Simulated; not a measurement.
# Ta$_{27}$CN$_{26}$ (charge −1): single-point calculation (part 1 of 2)

The run: single-point calculation of Ta$_{27}$CN$_{26}$ (defect cell, 54 atoms in the cell, total charge −1). Method and program: DFT PBE, scalar-relativistic, plane waves, PAW, spin-polarised.

The structure derives from an entry of the Crystallography Open Database.

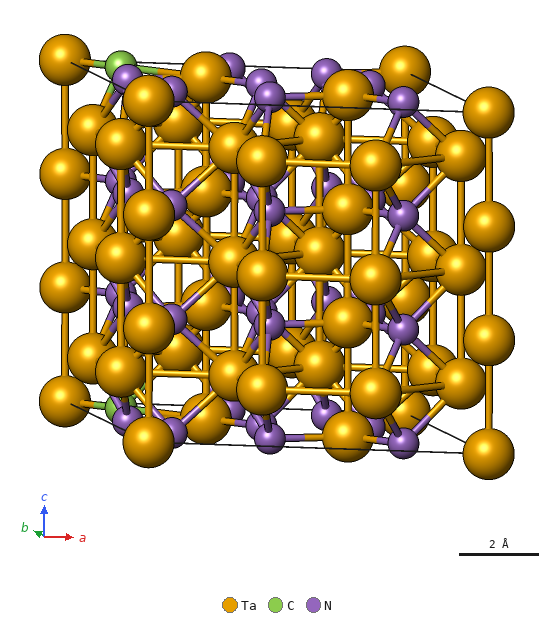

Fig. 1: The structure as given in the input (ball-and-stick view of the cell of the calculation, seen slightly off an axis).

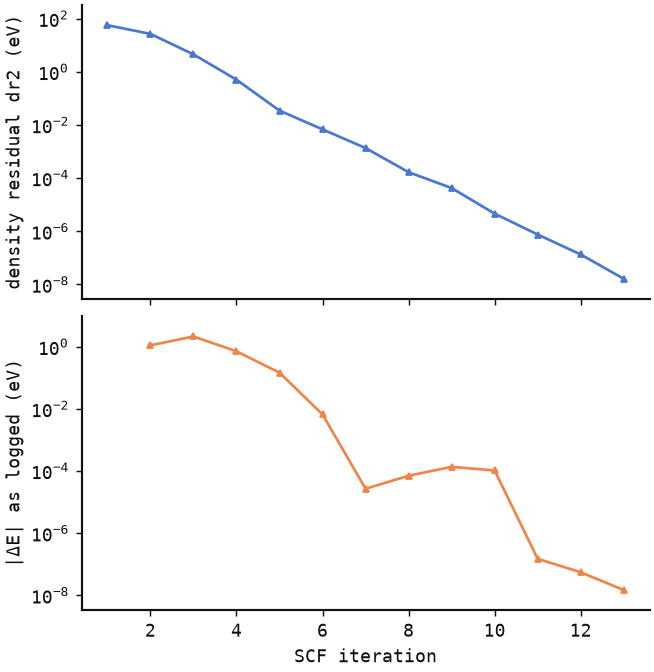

Fig. 2: Convergence of the self-consistent field: density residual dr2 and size of the energy change against the SCF iteration. The residual falls at every step.

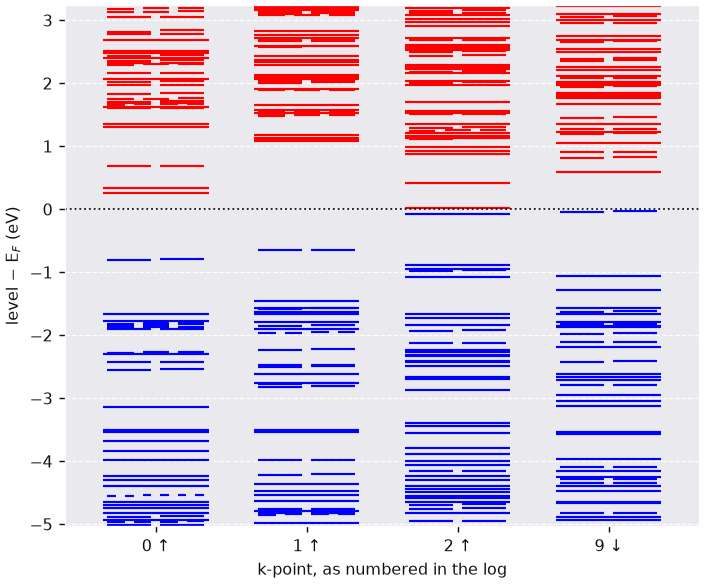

Fig. 3: Kohn–Sham levels near the Fermi level (dotted) at the few k-points that the log prints; levels within 0.02 eV of each other stand side by side. The system is metallic on the full mesh.

The input and output of the run follow.

Input:
```yaml
crystal:
  lattice:
    - [7.7865, 4.495538, 0.0]
    - [-7.7865, 4.495538, 0.0]
    - [0.0, 0.0, 8.724]
  atoms:
    - { symbol: Ta, position: [-0.0009945238, 0.0004883993, -0.0001232899] }
    - { symbol: Ta, position: [0.0001424408, -0.0005945994, 0.3335630226] }
    - { symbol: Ta, position: [0.0001747147, -0.0006193186, 0.6662111627] }
    - { symbol: Ta, position: [0.331485159, 0.6682045511, -9.22396e-05] }
    - { symbol: Ta, position: [0.3328279644, 0.666880222, 0.3337074976] }
    - { symbol: Ta, position: [0.33282106, 0.6669078157, 0.6661883472] }
    - { symbol: Ta, position: [0.6669138641, 0.3327862366, -4.46947e-05] }
    - { symbol: Ta, position: [0.6663986294, 0.3333574565, 0.3339015569] }
    - { symbol: Ta, position: [0.6663829553, 0.3333413312, 0.6659613164] }
    - { symbol: Ta, position: [0.3332879637, 0.3337698608, 0.1664461942] }
    - { symbol: Ta, position: [0.3329220117, 0.3334873751, 0.4999496947] }
    - { symbol: Ta, position: [0.3332597089, 0.3337656165, 0.8334747528] }
    - { symbol: Ta, position: [0.6669238677, -0.0002024411, 0.166607528] }
    - { symbol: Ta, position: [0.666481058, -0.000126374, 0.499917393] }
    - { symbol: Ta, position: [0.6669301924, -0.0001999214, 0.8332977602] }
    - { symbol: Ta, position: [-0.0004879748, 0.6667810288, 0.1655635876], spin: 0.2 }
    - { symbol: Ta, position: [-0.0005431607, 0.665999791, 0.4999213292] }
    - { symbol: Ta, position: [-0.0005276249, 0.6667510427, 0.8343297052], spin: 0.2 }
    - { symbol: Ta, position: [0.3328779243, 1.0002503099, 0.1655571356], spin: 0.2 }
    - { symbol: Ta, position: [0.3336840323, 1.000287781, 0.499935275] }
    - { symbol: Ta, position: [0.332902823, 1.000286899, 0.8343646228], spin: 0.2 }
    - { symbol: Ta, position: [0.6658099535, 0.6662837696, 0.1664390467] }
    - { symbol: Ta, position: [0.6661221288, 0.6666783845, 0.4999473204] }
    - { symbol: Ta, position: [0.6658208207, 0.666317484, 0.8334828582] }
    - { symbol: Ta, position: [-0.000122257, 0.3326685401, 0.1666102567] }
    - { symbol: Ta, position: [-0.0002011487, 0.333118458, 0.4999177569] }
    - { symbol: Ta, position: [-0.0001272047, 0.3326445997, 0.8333007055] }
    - { symbol: C, position: [0.1318162262, 0.8678724317, -9.95582e-05], spin: 0.2 }
    - { symbol: "N", position: [0.131290696, 0.8684099543, 0.33395532] }
    - { symbol: "N", position: [0.1313152999, 0.8683337119, 0.6658035368] }
    - { symbol: "N", position: [0.4629504548, 0.5366550101, 4.4717e-06] }
    - { symbol: "N", position: [0.4638184422, 0.5357821553, 0.3329616817] }
    - { symbol: "N", position: [0.4637889793, 0.5357829567, 0.6669583863] }
    - { symbol: "N", position: [0.7980104444, 0.201697473, -2.83664e-05] }
    - { symbol: "N", position: [0.7975092345, 0.2021321433, 0.3330921302] }
    - { symbol: "N", position: [0.7975292875, 0.2021400619, 0.666807057] }
    - { symbol: "N", position: [0.4061484718, 0.2043253756, 7.22e-08] }
    - { symbol: "N", position: [0.4043671752, 0.2030781459, 0.3335592231] }
    - { symbol: "N", position: [0.4043488864, 0.2031105655, 0.6663151941] }
    - { symbol: "N", position: [0.7365049254, 0.8675416099, 1.77155e-05] }
    - { symbol: "N", position: [0.7377866677, 0.8688310502, 0.3329412911] }
    - { symbol: "N", position: [0.7377893108, 0.8688479184, 0.6667779162] }
    - { symbol: "N", position: [0.0692755107, 0.5330009554, 1.4541e-06] }
    - { symbol: "N", position: [0.0707618932, 0.5349401542, 0.3332864672] }
    - { symbol: "N", position: [0.0707317425, 0.5349110696, 0.6666199405] }
    - { symbol: "N", position: [0.132023323, 0.2629507692, -3.6047e-06] }
    - { symbol: "N", position: [0.1307575502, 0.261732598, 0.3329521793] }
    - { symbol: "N", position: [0.1307451991, 0.2617214227, 0.6668007193] }
    - { symbol: "N", position: [0.4666046872, -0.0695524781, 2.09349e-05] }
    - { symbol: "N", position: [0.4646968214, -0.0710273168, 0.3332514899] }
    - { symbol: "N", position: [0.4647154006, -0.0709730875, 0.6666195749] }
    - { symbol: "N", position: [0.795424446, 0.5935902373, -5.6307e-06] }
    - { symbol: "N", position: [0.7966439717, 0.5953711524, 0.3335699001] }
    - { symbol: "N", position: [0.7966420278, 0.5953766263, 0.6663091951] }
magnetization:
  spin_polarized: true
total_charge: -1
basis:
  ecutwfc: 420
  fft_grid_basis: typed
kpoints:
  mp_grid: { grid: [3, 3, 2] }
hamiltonian:
  xc: pbe
  pseudopotentials: { kind: paw }
scf:
  occupations: { method: gaussian, width: 0.05 }
output:
  forces: true
  stress: false
  eigenvalues: true
  bader: true
  write_density: true
  volumetric_format: npy
  populations: true
```

Run as:
```bash
dft run input.yaml --threads 8 --pin off --max-ram 16384MiB --backend cpu --events-out ev --progress --plain --runs-dir out
```

What the program printed:
```
Engine: dft, aarch64-unknown-linux-gnu
Pseudopotentials: kind: paw
Pseudopotential: Ta, paw, valence charge 13, recommended cutoff 420 eV (normal), Ta.paw
Pseudopotential: C, paw, valence charge 4, recommended cutoff 420 eV (normal), C.paw
Pseudopotential: N, paw, valence charge 5, recommended cutoff 420 eV (normal), N.paw
Functional definition: PBE
  parameter kappa = 0.804
  parameter beta = 0.06672455060314922
  exchange = pbe_x(kappa = kappa, mu = beta*pi^2/3)
  correlation = pbe_c(beta = beta)
Crystal: 54 atoms, lattice volume = 610.759 Å³
Basis set: ecut = 420 eV, 11873 PW (Γ), exchange–correlation on 128×128×120 points (8 copies of the dense FFT grid, shifted against one another)
Bands: 298, of which v1, the nominal top of the filled ones, is band 243 counted from 1 (242 counted from 0)
Symmetry: 1 space group operations
Space group: P1 (ITA 1), of the structure as read, at distance tolerance 8.5e-5 Å
Magnetic group: BNS 1.1 (UNI 1), of the structure as read, at distance tolerance 8.5e-5 Å
k-points: 10 of 18 (time reversal used)
Non-local potential: Ta, projectors of the file, l = 0: 3, l = 1: 2, l = 2: 2, l = 3: 1
Non-local potential: C, projectors of the file, l = 0: 2, l = 1: 2, l = 2: 1
Non-local potential: N, projectors of the file, l = 0: 2, l = 1: 2, l = 2: 1
PAW form: soft (Blöchl's): semilocal exchange-correlation on the pseudo side does not see the compensation charge
PAW one-centre angular grid: Ta, 590 points (default); XC on 64 Gauss nodes
PAW one-centre angular grid: C, 110 points (default); XC on 64 Gauss nodes
PAW one-centre angular grid: N, 110 points (default); XC on 64 Gauss nodes
Initial density: superposition of atomic densities (chi_scale 0.1, normalization cell, long waves kept (reshape's long-wave potential 0.19 eV rms))
Starting moments: Σ|m| = 1 μB on 5 of 54 sites
Initial wavefunctions: pseudopotential atomic-orbital guess
Functional: x = pbe(κ = 0.804, μ = 0.2195149727645171), c = pbe(β = 0.06672455060314922)
SCF iter   1: F=—  HF=-278447.053312 eV  |F-HF|=—  |Δ(HF+E_count)|=         —  Δρ=3.75e-2 (↑3.68e-2 ↓3.75e-2)  dr2=5.60e1  dr2_m=3.52e-2  M=0.045 μB ∫|m|=0.136 μB  β_m=0.30  ethr=3.10e-3  ⟨swp⟩=5.9  Hψ=22358  notcnv=0  defer=101
Mixer restart at iter 1: flushing history
preconditioner: auto → Kerker (q_TF=auto, 2.626 Å⁻¹)  [metal: Δε(μ)=0.028 eV  Ē_g=9.947 eV  σ=0.050 eV  W_gap=0.31  n_scr=198 (ndim 8)  ℏωp=24.7 eV  f_vac=0.000  D(μ)=11.87/eV (n_scr^D=70)]
spin=Collinear: Kerker preconditioning applied to the charge; magnetization (m = ρ↑ − ρ↓) channel mixes plain (no charge-response kernel on spin).
SCF iter   2: F=—  HF=-278445.950443 eV  |F-HF|=—  |Δ(HF+E_count)|=    1.10e0  Δρ=2.47e-2 (↑2.40e-2 ↓2.47e-2)  dr2=2.64e1  dr2_m=1.76e-2  M=0.037 μB ∫|m|=0.111 μB  β_m=0.53  ethr=3.10e-3  ⟨swp⟩=2.1  Hψ=9186  notcnv=0  defer=943
SCF iter   3: F=—  HF=-278448.072066 eV  |F-HF|=—  |Δ(HF+E_count)|=    2.12e0  Δρ=8.53e-3 (↑8.30e-3 ↓8.53e-3)  dr2=4.47e0  dr2_m=9.99e-4  M=0.016 μB ∫|m|=0.044 μB  β_m=0.69  ethr=3.10e-3  ⟨swp⟩=3.0  Hψ=8387  notcnv=0  defer=960
SCF iter   4: F=—  HF=-278447.366528 eV  |F-HF|=—  |Δ(HF+E_count)|=   7.06e-1  Δρ=2.73e-3 (↑2.73e-3 ↓2.70e-3)  dr2=4.99e-1  dr2_m=1.22e-5  M=0.000 μB ∫|m|=0.007 μB  β_m=0.85  ethr=9.20e-4  ⟨swp⟩=2.0  Hψ=9146  notcnv=0  defer=994
SCF iter   5: F=—  HF=-278447.511848 eV  |F-HF|=—  |Δ(HF+E_count)|=   1.45e-1  Δρ=9.34e-4 (↑9.33e-4 ↓9.34e-4)  dr2=3.43e-2  dr2_m=1.19e-6  M=-0.001 μB ∫|m|=0.001 μB  β_m=0.84  ethr=1.03e-4  ⟨swp⟩=2.0  Hψ=8246  notcnv=0  defer=994
SCF iter   6: F=—  HF=-278447.518406 eV  |F-HF|=—  |Δ(HF+E_count)|=   6.56e-3  Δρ=4.12e-4 (↑4.11e-4 ↓4.12e-4)  dr2=6.75e-3  dr2_m=1.49e-7  M=-0.000 μB ∫|m|=0.001 μB  β_m=0.92  ethr=7.06e-6  ⟨swp⟩=2.0  Hψ=8634  notcnv=0  defer=994
SCF iter   7: F=—  HF=-278447.518379 eV  |F-HF|=—  |Δ(HF+E_count)|=   2.66e-5  Δρ=2.26e-4 (↑2.25e-4 ↓2.26e-4)  dr2=1.34e-3  dr2_m=1.40e-8  M=-0.000 μB ∫|m|=0.000 μB  β_m=0.84  ethr=1.39e-6  ⟨swp⟩=2.0  Hψ=9208  notcnv=0  defer=994
SCF iter   8: F=—  HF=-278447.518310 eV  |F-HF|=—  |Δ(HF+E_count)|=   6.98e-5  Δρ=5.74e-5 (↑5.74e-5 ↓5.72e-5)  dr2=1.66e-4  dr2_m=1.13e-9  M=-0.000 μB ∫|m|=0.000 μB  β_m=0.90  ethr=2.75e-7  ⟨swp⟩=2.0  Hψ=8656  notcnv=0  defer=994
SCF iter   9: F=—  HF=-278447.518445 eV  |F-HF|=—  |Δ(HF+E_count)|=   1.35e-4  Δρ=2.26e-5 (↑2.26e-5 ↓2.25e-5)  dr2=4.20e-5  dr2_m=3.07e-10  M=-0.000 μB ∫|m|=0.000 μB  β_m=0.95  ethr=3.41e-8  ⟨swp⟩=2.0  Hψ=8146  notcnv=0  defer=994
SCF iter  10: F=—  HF=-278447.518548 eV  |F-HF|=—  |Δ(HF+E_count)|=   1.03e-4  Δρ=9.40e-6 (↑9.40e-6 ↓9.40e-6)  dr2=4.56e-6  dr2_m=8.28e-11  M=-0.000 μB ∫|m|=0.000 μB  β_m=0.98  ethr=8.64e-9  ⟨swp⟩=2.0  Hψ=8806  notcnv=0  defer=994
SCF iter  11: F=—  HF=-278447.518549 eV  |F-HF|=—  |Δ(HF+E_count)|=   1.48e-7  Δρ=4.55e-6 (↑4.54e-6 ↓4.55e-6)  dr2=7.48e-7  dr2_m=3.93e-12  M=-0.000 μB ∫|m|=0.000 μB  β_m=0.91  ethr=9.38e-10  ⟨swp⟩=2.0  Hψ=8636  notcnv=0  defer=994
SCF iter  12: F=—  HF=-278447.518548 eV  |F-HF|=—  |Δ(HF+E_count)|=   5.45e-8  Δρ=1.75e-6 (↑1.75e-6 ↓1.74e-6)  dr2=1.33e-7  dr2_m=4.96e-13  M=-0.000 μB ∫|m|=0.000 μB  β_m=0.95  ethr=1.54e-10  ⟨swp⟩=2.0  Hψ=8658  notcnv=0  defer=994
SCF iter  13: F=-278447.518548 eV  HF=-278447.518548 eV  |F-HF|=1.32e-8  |Δ(HF+E_count)|=   1.46e-8  Δρ=6.48e-7 (↑6.47e-7 ↓6.48e-7)  dr2=1.62e-8  dr2_m=1.10e-13  M=-0.000 μB ∫|m|=0.000 μB  ethr=2.06e-11  ⟨swp⟩=11.3  Hψ=29392  notcnv=0
SCF 1 converged in 13 iterations: F = -278447.518548 eV  dr2 = 1.62e-8
  greatest PAW one-centre occupation: 1.000 electrons in one spin orbital (limit 2), on the Ta atom at site 0 (counted from 0), in its partial waves of l = 0
WARN: the starting moments were not kept: the SCF closed with an absolute magnetisation of 1.2e-6 μB, where they sum to 1 μB in size (5 sites). That is at most 0.1 of that sum. Measured as dr2_m measures the in/out step, that magnetisation stands 1.9e-14 eV from none, at or under the dr2_threshold of 1.0e-7 eV: it is no larger than a step whose dr2_m would equal this threshold. The system may hold no moment; this SCF shows only that its start led to no more than that. To try another start: raise the starting moments (crystal.atoms[].spin, magnetization.per_species, magnetization.initial_magnetization, or on a non-collinear deck that types none of these the spinor_matrix: blocks that start its atoms; where the total moment is fixed, keep their sum and leave initial_magnetization as it is; typed ones take the place of any that the run laid by itself, positive ones on a crystal's lanthanoids without a Hubbard term where scf.initial_density.shell_occupations: [] is typed) or, if the notice of its spin-set hold's release reads "site moments contracting" or "site moments show no strong build", lengthen the hold (scf.mixing.spin_hold: { on: { confirm: 4 } }). Each may lead to a state that holds a moment. A second SCF, from the converged charge density, with the starting moments and any scf.initial_density.shell_occupations laid on it anew, would have followed, and was not run: the deck does not ask for one (magnetization.retry_lost_moments is false, the default). To let it run, set magnetization.retry_lost_moments: true and run the deck again, where that key's refused combinations let it; where memory then withholds it, that run's warning says so.
SCF converged after 13 iterations
Magnetization: -0.0000 μB (243.0000 up, 243.0000 down)
Absolute magnetization: 0.0000 μB (∫|ρ↑−ρ↓|, with the PAW one-centre terms)
Spin contamination: 0.0000 ħ² per cell (⟨S²⟩ above its minimum at these occupations)
Per-site moments (μB) at R_I (Å): [(-2.088866352750686e-9, 0.8430372588515352), (-1.7879541585707158e-8, 0.8419887780384127), (-1.6710845946971936e-8, 0.8421296957933965), (2.8682750147956675e-9, 0.8423366317952068), (-1.629342363528708e-8, 0.8417463076152548), (-1.3420072632136025e-8, 0.841821726036968), (1.320114302288121e-9, 0.8375908741767628), (-1.52671007203555e-8, 0.8415755812451461), (-1.39354262054885e-8, 0.8416414478851824), (-5.4851457682184554e-9, 0.8882093816711039), (4.4265453212713725e-9, 0.8891108904622086), (-5.9603349073529004e-9, 0.8883131602637236), (-3.4417484380141558e-9, 0.8868030918559165), (3.2991383400835005e-9, 0.8900309316183895), (-3.1397951068974306e-9, 0.8871504711169635), (3.199183779892405e-8, 0.8868263560537737), (-2.5908661482364127e-9, 0.889750672675137), (3.156209381103488e-8, 0.8866851562094591), (3.079972224762822e-8, 0.8867849336439492), (-3.3543153831764684e-9, 0.8898358280659054), (3.091734556166351e-8, 0.8865627663113822), (-6.4806987442391356e-9, 0.8881802523924753), (3.1974509717966966e-9, 0.8892054793320503), (-6.242893617373999e-9, 0.8883742172228192), (-4.067564139690036e-9, 0.8868683311648777), (2.7011620917764847e-9, 0.8900145363249268), (-4.018535470468685e-9, 0.887151184926703), (2.3231785229990347e-8, 0.8525324496410119), (-1.7666669123835362e-8, 0.8419887780384127), (-1.698548528726723e-8, 0.8421296957933965), (-6.307067955248841e-9, 0.8447856596665853), (3.5649300173806694e-9, 0.8418146885443788), (1.9574123269722113e-9, 0.8418285962459462), (-5.484249421989292e-9, 0.8421213015391732), (2.8853553738170985e-9, 0.8426099955975319), (1.6917003705768237e-9, 0.8426479621850638), (-2.738618386968634e-8, 0.8375908741767628), (-7.598064577082015e-9, 0.8416323675631936), (-7.341158627626527e-9, 0.8416414478851824), (-7.672575520816424e-9, 0.8431573708377281), (3.7306259532196826e-9, 0.8426746675478136), (2.950242706413345e-9, 0.8427699185106218), (-2.7864425744190588e-8, 0.8423366317952068), (-6.650850651782056e-9, 0.8417463076152548), (-7.64720125607224e-9, 0.841821726036968), (-7.414548403267379e-9, 0.8430372588515352), (3.3059946798706945e-9, 0.842582264244876), (3.0577710029530648e-9, 0.842626051440506), (-2.763345182137681e-8, 0.8424370165078348), (-6.80993420407886e-9, 0.8418301128664872), (-7.413457874895731e-9, 0.8419156594896912), (-2.7176595198074382e-8, 0.8377139212670542), (-7.455938253946666e-9, 0.8415755812451461), (-8.348315205229864e-9, 0.8416450043365894)]
Free energy (F): -278447.518548 eV
Harris-Foulkes:  -278447.518548 eV  (|F-HF|=1.32e-8)
Internal energy: -278447.496726 eV  (E = F + TS)
E sigma→0 (E₀):  -278447.507637 eV
Entropy (-TS):   -0.021823 eV (-0.404 meV/atom)
Fermi energy:    19.711042 eV
--- Per-component energies (eV) ---
  E_band       = -1914.009382
  E_kinetic    = 13483.452609
  E_local      = -18171.701714  (includes V_loc(G=0)·N_el)
  E_nonlocal   = 1611.049897
  E_hartree    = 6181.093387
  E_xc         = -7556.741473
  E_vxc        = -7619.934359  (∫ρ·V_xc dr)
  E_paw        = -230134.733662  (= ΣΔE_a)
  E_vpaw       = -3579.071743  (= ΣTr[D̂ρ^β])
  E_aug_tail   = 0.007703  (compensation charges beyond the density's cutoff)
  E_ewald      = -43859.923473
  E_smearing   = -0.021823  (= −TS)
  E_closure    = 0.000000  (closes the sum)
  E_deformation_potential = -26.646224  (in the stress; not in F)
  Σ components = -278447.518548   (vs F -278447.518548, Δ=0.00e0)
```

The run behind this (54 atoms in its input) needed 8.5 min of wall time on 8 threads of Arm Neoverse N1, with a peak memory of 7.6 GiB. The host was shared with other jobs. The program was a development build.
